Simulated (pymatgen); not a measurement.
# Na₃Sb: X-ray and neutron lines compared

Na₃Sb in the hexagonal space group P6₃/mmc, a = 5.355 Å and c = 9.496 Å. The two patterns below are simulations from the same structure, for Fe Kα radiation (1.9373 Å) and neutrons of 1.5402 Å (without magnetic scattering). The axis d doesn’t depend on the wavelength, so lines of the same planes stand at the same place.

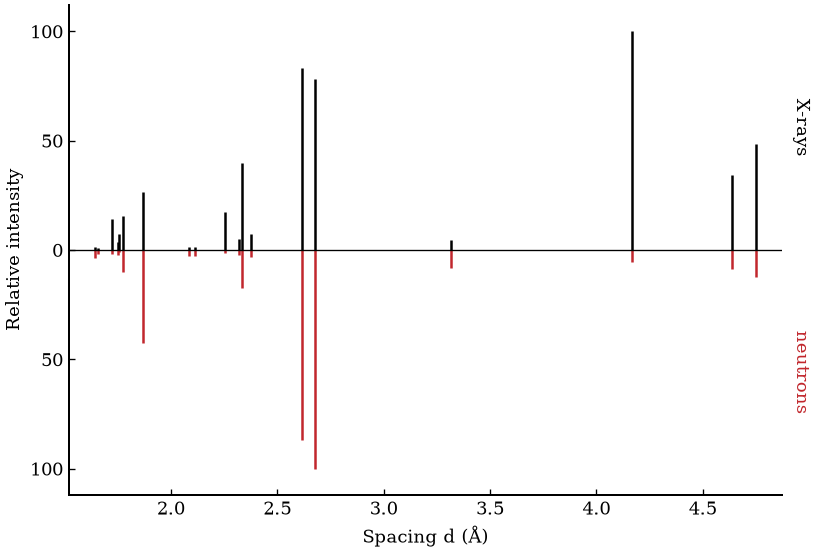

In the range that both cover, (101) (d = 4.167 Å) is the strongest line with X-rays and (110) (d = 2.678 Å) with neutrons. (101) goes from 100 % with X-rays to 5 % with neutrons. X-rays scatter from electrons, so Sb with 51 of them outweighs Na with 11, and the atoms' scattering falls off towards small d. Neutrons scatter from nuclei, without such a fall-off, and with scattering lengths that have nothing to do with the number of electrons: 5.6 fm for Sb and 3.6 fm for Na. The X-ray pattern was computed with B factors of 1.1 to 1.9 Å², the neutron pattern with B factors of 1.1 to 1.4 Å². Both patterns are scaled to their strongest line in the range shown; lines under about 0.5 % are missing.

Wall times of the underlying runs (pymatgen, Na3Sb), all on 1 thread of Arm Neoverse V2, shared host:

| run | wall time |
| --- | --- |
| X-ray powder pattern | 1.3 s |
| neutron powder pattern | 1.3 s |
